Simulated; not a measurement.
# Atoms in MnGa₄

MnGa₄ (space group Im3̄m, No. 229), with a = 5.453 Å. This is the relaxed structure, by LDA.

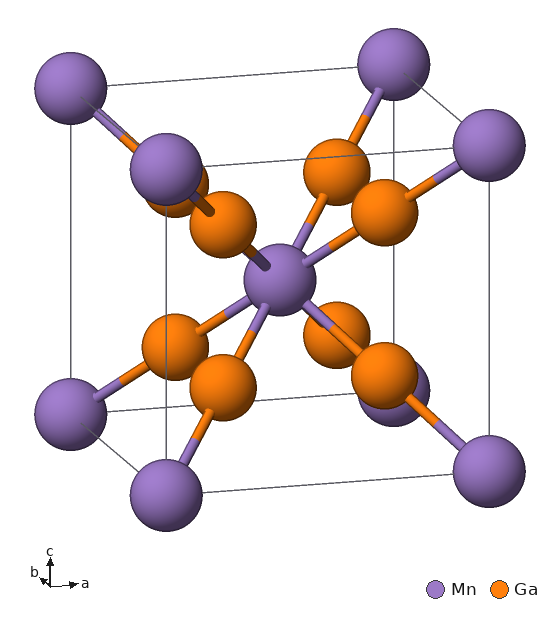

The picture shows more atoms than one cell owns: a corner is shared by eight cells, an edge by four and a face by two. That gives:

| element | place | drawn | share of each | atoms |
| --- | --- | --- | --- | --- |
| Mn | at a corner | 8 | 1/8 | 1 |
| Mn | inside | 1 | 1 | 1 |
| Ga | inside | 8 | 1 | 8 |

So the cell holds 2 Mn and 8 Ga, which is two formula units of MnGa₄.

Its volume is 162.13 Å³ and the atoms in it weigh 667.66 u, so the density is 667.66 × 1.6605 / 162.13 = 6.84 g/cm³.

Run time: 33 s on 8 threads of Arm Neoverse V1, shared host (cell relaxation, LDA, spin-polarised, MnGa4, 10 atoms, k-mesh 6×6×6, cutoff 420 eV).
